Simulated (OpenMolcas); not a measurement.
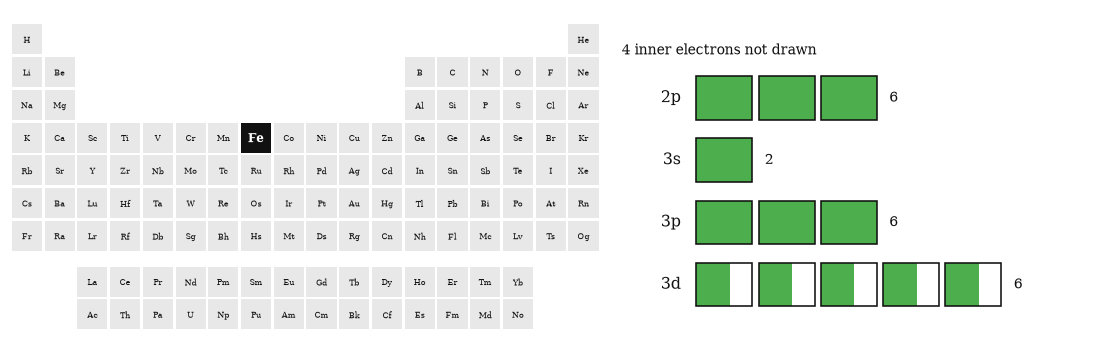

Left, the place of iron in the periodic table; right, the outer shells of the leading configuration of the lowest level: a box for each of the 2l + 1 orbitals, shaded by the share of the shell that is filled, with the electron count at the right.

# Multiconfigurational calculation: Fe²⁺ (part 1 of 2)

- system: Fe²⁺, among 5 point charges of −2.6 e at 1.94 Å, trigonal bipyramid (D3h), axial distortion 0.93, whose field is part of the energies.
- method: state-averaged CASSCF, active space 6 electrons in the shell 3d, basis ANO-RCC-VDZP, DKH2 scalar Hamiltonian, spin-orbit coupling by RASSI with atomic mean-field integrals (OpenMolcas)

**Input file**
```
&GATEWAY
Coord
1

Fe 0.0 0.0 0.0
Basis=ANO-RCC-VDZP
Group=NoSym
NoMove
AngMom=0.0 0.0 0.0
AMFI
XField
5 Angstrom 0
1.940000 0.000000 0.000000 -2.600000
-0.970000 1.680089 0.000000 -2.600000
-0.970000 -1.680089 0.000000 -2.600000
0.000000 0.000000 1.804200 -2.600000
0.000000 0.000000 -1.804200 -2.600000
&SEWARD
&RASSCF
FileOrb=start.orb
Symmetry=1
Spin=5
nActEl=6 0 0
Inactive=9
Ras2=5
CIRoot=5 5 1
SDav=5
CIMx=300
Iter=120 100
PrWF=0.3
OrbListing=Nothing
MaxOrb=0
SupSym
1
10 10 11 12 13 14 23 24 25 26 27
>>> COPY $Project.JobIph JOB001
&RASSCF
FileOrb=start.orb
Symmetry=1
Spin=3
nActEl=6 0 0
Inactive=9
Ras2=5
CIRoot=45 45 1
SDav=45
CIMx=300
Iter=120 100
PrWF=0.3
OrbListing=Nothing
MaxOrb=0
SupSym
1
10 10 11 12 13 14 23 24 25 26 27
LevShft=1.5
>>> COPY $Project.JobIph JOB002
&RASSCF
FileOrb=start.orb
Symmetry=1
Spin=1
nActEl=6 0 0
Inactive=9
Ras2=5
CIRoot=50 50 1
SDav=50
CIMx=300
Iter=120 100
PrWF=0.3
OrbListing=Nothing
MaxOrb=0
SupSym
1
10 10 11 12 13 14 23 24 25 26 27
>>> COPY $Project.JobIph JOB003
&RASSI
NrOfJobIphs=3 5 45 50
1 2 3 4 5
1 2 3 4 5 6 7 8 9 10 11 12 13 14 15 16 17 18 19 20 21 22 23 24 25 26 27
28 29 30 31 32 33 34 35 36 37 38 39 40 41 42 43 44 45
1 2 3 4 5 6 7 8 9 10 11 12 13 14 15 16 17 18 19 20 21 22 23 24 25 26 27
28 29 30 31 32 33 34 35 36 37 38 39 40 41 42 43 44 45 46 47 48 49 50
IphNames
JOB001
JOB002
JOB003
EJob
SpinOrbit
DIPRint=1.0
SOCoupling=1000.0
Subsets=2
Property=9
'ANGMOM' 1 'ANGMOM' 2 'ANGMOM' 3 'MLTPL  1' 1 'MLTPL  1' 2 'MLTPL  1' 3
'AMFI' 1 'AMFI' 2 'AMFI' 3
SOProperty=3
'ANGMOM' 1 'ANGMOM' 2 'ANGMOM' 3
```

The file start.orb holds starting orbitals from an earlier step. A driver script formed the levels outside the program, from RASSI's spin-orbit matrix and the active-space energies, averaged over the components of each term or state.

Hardware: 1 thread of Arm Neoverse V2, 24 GiB of memory available, shared host.

Run as:
```bash
OMP_NUM_THREADS=1 MOLCAS_MEM=1689 MOLCAS_PROJECT=a pymolcas a.inp > a.log  # once for each step of the input, in one work folder
```

**Output (extracts)**
```
--- SEWARD ---
Basis set label: FE.ANO-RCC...5S4P2D1F.

      Electronic valence basis set:
      ------------------
      Associated Effective Charge  26.000000 au
      Associated Actual Charge     26.000000 au
      Nuclear Model: Point charge

      Shell  nPrim  nBasis  Cartesian Spherical Contaminant
         s      21       5        X
         p      15       4        X
         d      10       2                 X
         f       6       1                 X
                  Relativistic Douglas-Kroll-Hess integrals:
                    - DKH order of Hamiltonian: 2
                    - DKH order of Properties : 0
                  Atomic mean-field integrals
--- RASSCF ---
Wave function specifications:
      -----------------------------

      Number of closed shell electrons          18
      Number of electrons in active shells       6
      Max number of holes in RAS1 space          0
      Max nr of electrons in RAS3 space          0
      Number of inactive orbitals                9
      Number of active orbitals                  5
      Number of secondary orbitals              20
      Spin quantum number                      2.0
      State symmetry                             1
Orbital specifications:
      -----------------------

      Symmetry species                           1
                                                 a
      Frozen orbitals                            0
      Inactive orbitals                          9
      Active orbitals                            5
      RAS1 orbitals                              0
      RAS2 orbitals                              5
      RAS3 orbitals                              0
      Secondary orbitals                        20
      Deleted orbitals                           0
      Number of basis functions                 34
      Number of CSFs                             5
      Number of root(s) required                 5
      Iter CI   SX   CI       RASSCF       Energy    max ROT     max BLB   max BLB  Level Ln srch  Step   QN
          iter iter root      energy       change     param      element    value   shift minimum  type update
 Nr of preliminary CI iterations:   1
      Total energies have been shifted. Add                -1000.00 au
        1   1    6    0  -277.80247350    0.00E+00   1.26E-01*  12  25 1  2.27E-01*  0.00   0.00    SX    NO
        2   1    6    0  -277.82060846   -1.81E-02* -7.83E-02    7  20 1  1.67E-01*  0.00   0.00    SX    NO
        3   1    6    0  -277.82098177   -3.73E-04* -6.89E-02    9  22 1 -1.50E-01*  0.00   0.00    SX    NO
        4   1    6    0  -277.82524393   -4.26E-03*  6.68E-02    7  20 1  1.41E-01*  0.00   0.00    SX    NO
        5   1    6    0  -277.82495793    2.86E-04*  2.12E-02    7  20 1 -1.36E-01*  0.00   0.50    LS   YES
        6   1    6    0  -277.84068978   -1.57E-02* -1.15E-02    9  22 1 -4.69E-02*  0.00   1.57    LS   YES
        7   1    4    0  -277.84305929   -2.37E-03* -1.08E-03   12  25 1  2.48E-03*  0.00   1.05    QN   YES
        8   1    4    0  -277.84307233   -1.30E-05* -8.02E-05    7  20 1  6.13E-04*  0.00   1.07    QN   YES
        9   1    3    0  -277.84307252   -1.91E-07*  5.47E-06    7  20 1  4.78E-05   0.00   1.07    QN   YES
       10   1    3    0  -277.84307252   -1.30E-09  -7.99E-07   12  25 1 -1.45E-06   0.00   1.02    QN   YES
      Convergence after 10 iterations
       11   1    3    0  -277.84307252   -3.64E-12  -7.99E-07    9  22 1 -1.82E-07   0.00   1.02    QN   YES
      Natural orbitals and occupation numbers for root  1
      sym 1:   1.000000   1.000000   1.000000   1.000000   2.000000
      Natural orbitals and occupation numbers for root  2
      sym 1:   2.000000   1.000000   1.000000   1.000000   1.000000
      Natural orbitals and occupation numbers for root  3
      sym 1:   1.000000   1.000000   1.000000   2.000000   1.000000
::    RASSCF root number  1 Total energy:  -1277.86081946
::    RASSCF root number  2 Total energy:  -1277.86081945
::    RASSCF root number  3 Total energy:  -1277.85049132
::    RASSCF root number  4 Total energy:  -1277.85049131
::    RASSCF root number  5 Total energy:  -1277.79274107
--- RASSCF ---
Wave function specifications:
      -----------------------------

      Number of closed shell electrons          18
      Number of electrons in active shells       6
      Max number of holes in RAS1 space          0
      Max nr of electrons in RAS3 space          0
      Number of inactive orbitals                9
      Number of active orbitals                  5
      Number of secondary orbitals              20
      Spin quantum number                      1.0
      State symmetry                             1
Orbital specifications:
      -----------------------

      Symmetry species                           1
                                                 a
      Frozen orbitals                            0
      Inactive orbitals                          9
      Active orbitals                            5
      RAS1 orbitals                              0
      RAS2 orbitals                              5
      RAS3 orbitals                              0
      Secondary orbitals                        20
      Deleted orbitals                           0
      Number of basis functions                 34
      Number of CSFs                            45
      Number of root(s) required                45
      Iter CI   SX   CI       RASSCF       Energy    max ROT     max BLB   max BLB  Level Ln srch  Step   QN
          iter iter root      energy       change     param      element    value   shift minimum  type update
 Nr of preliminary CI iterations:   1
      Total energies have been shifted. Add                -1000.00 au
        1   1    3    0  -277.68950766    0.00E+00   1.02E-02   12  25 1 -2.12E-02*  0.41   0.00    SX    NO
        2   1    5    0  -277.69018548   -6.78E-04* -3.24E-03    7  20 1 -1.99E-02*  0.39   0.00    SX    NO
        3   1    5    0  -277.69030697   -1.21E-04* -2.63E-03    9  22 1  6.42E-03*  0.40   0.00    SX    NO
        4   1    5    0  -277.69034101   -3.40E-05*  1.33E-03    7  20 1 -5.10E-03*  0.40   0.00    SX    NO
        5   1    5    0  -277.69035193   -1.09E-05* -5.24E-04    9  22 1  2.61E-03*  0.40   0.63    QN   YES
        6   1    3    0  -277.69035752   -5.59E-06*  1.22E-05    7  20 1 -5.11E-05   0.40   1.00    QN   YES
        7   1    3    0  -277.69035752   -3.90E-09   3.63E-06    7  20 1 -1.73E-05   0.40   1.36    QN   YES
      Convergence after  7 iterations
        8   1    3    0  -277.69035752   -3.10E-10   3.63E-06   12  25 1  4.10E-07   0.40   1.36    QN   YES
      Natural orbitals and occupation numbers for root  1
      sym 1:   1.111323   1.853707   0.069940   1.853707   1.111323
      Natural orbitals and occupation numbers for root  2
      sym 1:   1.444311   1.477662   0.156051   1.477663   1.444313
      Natural orbitals and occupation numbers for root  3
      sym 1:   1.444311   1.477663   0.156051   1.477662   1.444313
::    RASSCF root number  1 Total energy:  -1277.78550942
::    RASSCF root number  2 Total energy:  -1277.78005213
::    RASSCF root number  3 Total energy:  -1277.78005213
::    RASSCF root number  4 Total energy:  -1277.77331654
::    RASSCF root number  5 Total energy:  -1277.77331654
::    RASSCF root number  6 Total energy:  -1277.75441779
::    RASSCF root number  7 Total energy:  -1277.75441778
::    RASSCF root number  8 Total energy:  -1277.75037468
::    RASSCF root number  9 Total energy:  -1277.75037468
::    RASSCF root number 10 Total energy:  -1277.75034991
::    RASSCF root number 11 Total energy:  -1277.75034991
::    RASSCF root number 12 Total energy:  -1277.75027699
::    RASSCF root number 13 Total energy:  -1277.74089159
::    RASSCF root number 14 Total energy:  -1277.74089159
::    RASSCF root number 15 Total energy:  -1277.73502213
::    RASSCF root number 16 Total energy:  -1277.73502212
::    RASSCF root number 17 Total energy:  -1277.72917239
::    RASSCF root number 18 Total energy:  -1277.72917238
::    RASSCF root number 19 Total energy:  -1277.72538589
::    RASSCF root number 20 Total energy:  -1277.72538589
::    RASSCF root number 21 Total energy:  -1277.72424975
::    RASSCF root number 22 Total energy:  -1277.72424974
::    RASSCF root number 23 Total energy:  -1277.72186818
::    RASSCF root number 24 Total energy:  -1277.71831673
::    RASSCF root number 25 Total energy:  -1277.70275257
::    RASSCF root number 26 Total energy:  -1277.70275257
::    RASSCF root number 27 Total energy:  -1277.70031615
::    RASSCF root number 28 Total energy:  -1277.70031615
::    RASSCF root number 29 Total energy:  -1277.68349316
::    RASSCF root number 30 Total energy:  -1277.68349316
--- RASSCF ---
Wave function specifications:
      -----------------------------

      Number of closed shell electrons          18
      Number of electrons in active shells       6
      Max number of holes in RAS1 space          0
      Max nr of electrons in RAS3 space          0
      Number of inactive orbitals                9
      Number of active orbitals                  5
      Number of secondary orbitals              20
      Spin quantum number                      0.0
      State symmetry                             1
Orbital specifications:
      -----------------------

      Symmetry species                           1
                                                 a
      Frozen orbitals                            0
      Inactive orbitals                          9
      Active orbitals                            5
      RAS1 orbitals                              0
      RAS2 orbitals                              5
      RAS3 orbitals                              0
      Secondary orbitals                        20
      Deleted orbitals                           0
      Number of basis functions                 34
      Number of CSFs                            50
      Number of root(s) required                50
      Iter CI   SX   CI       RASSCF       Energy    max ROT     max BLB   max BLB  Level Ln srch  Step   QN
          iter iter root      energy       change     param      element    value   shift minimum  type update
 Nr of preliminary CI iterations:   1
      Total energies have been shifted. Add                -1000.00 au
        1   1    4    0  -277.61442258    0.00E+00  -6.85E-03   10  23 1 -9.68E-03*  0.00   0.00    SX    NO
        2   1    5    0  -277.61449813   -7.55E-05* -5.32E-03    7  20 1 -1.34E-02*  0.00   0.00    SX    NO
        3   1    5    0  -277.61449810    3.12E-08*  5.65E-03    7  20 1  1.15E-02*  0.00   0.00    SX    NO
        4   1    5    0  -277.61449382    4.28E-06*  5.67E-03    7  20 1 -1.19E-02*  0.00   0.00    SX    NO
        5   1    5    0  -277.61449165    2.17E-06*  3.95E-03    7  20 1  1.20E-02*  0.00   0.50    SX   YES
        6   1    5    0  -277.61461114   -1.19E-04* -1.09E-03    7  20 1 -4.61E-03*  0.00   0.72    QN   YES
        7   1    4    0  -277.61463204   -2.09E-05*  1.15E-05    9  22 1 -3.51E-05   0.00   1.01    QN   YES
        8   1    2    0  -277.61463204   -1.92E-09   1.68E-07    8  21 1  1.39E-06   0.00   1.00    QN   YES
      Convergence after  8 iterations
        9   1    2    0  -277.61463204   -4.55E-13   1.68E-07    7  20 1  2.23E-07   0.00   1.00    QN   YES
      Natural orbitals and occupation numbers for root  1
      sym 1:   1.006642   1.965037   0.056644   1.965037   1.006641
      Natural orbitals and occupation numbers for root  2
      sym 1:   1.006638   1.965037   0.056644   1.965037   1.006645
      Natural orbitals and occupation numbers for root  3
      sym 1:   1.212970   1.715868   0.142331   1.715868   1.212963
::    RASSCF root number  1 Total energy:  -1277.73681668
::    RASSCF root number  2 Total energy:  -1277.73681668
::    RASSCF root number  3 Total energy:  -1277.73267696
::    RASSCF root number  4 Total energy:  -1277.72459514
::    RASSCF root number  5 Total energy:  -1277.72459513
::    RASSCF root number  6 Total energy:  -1277.72116758
::    RASSCF root number  7 Total energy:  -1277.72116758
::    RASSCF root number  8 Total energy:  -1277.70920462
::    RASSCF root number  9 Total energy:  -1277.70920461
::    RASSCF root number 10 Total energy:  -1277.69963039
::    RASSCF root number 11 Total energy:  -1277.69963039
::    RASSCF root number 12 Total energy:  -1277.69302010
::    RASSCF root number 13 Total energy:  -1277.69302010
::    RASSCF root number 14 Total energy:  -1277.68917249
::    RASSCF root number 15 Total energy:  -1277.68304596
::    RASSCF root number 16 Total energy:  -1277.68304596
::    RASSCF root number 17 Total energy:  -1277.68116223
::    RASSCF root number 18 Total energy:  -1277.68116223
::    RASSCF root number 19 Total energy:  -1277.66777106
::    RASSCF root number 20 Total energy:  -1277.66777106
::    RASSCF root number 21 Total energy:  -1277.66560116
::    RASSCF root number 22 Total energy:  -1277.66560116
::    RASSCF root number 23 Total energy:  -1277.64968691
::    RASSCF root number 24 Total energy:  -1277.64923988
::    RASSCF root number 25 Total energy:  -1277.64923988
::    RASSCF root number 26 Total energy:  -1277.64819975
::    RASSCF root number 27 Total energy:  -1277.64819975
::    RASSCF root number 28 Total energy:  -1277.63354048
::    RASSCF root number 29 Total energy:  -1277.62008053
::    RASSCF root number 30 Total energy:  -1277.61438219
```

(Continued in part 2.) Outcome of the run: converged.

Run time: the OpenMolcas run behind this took 47 s of wall time on one thread of Arm Neoverse V2. The machine was shared, so the time is rough.
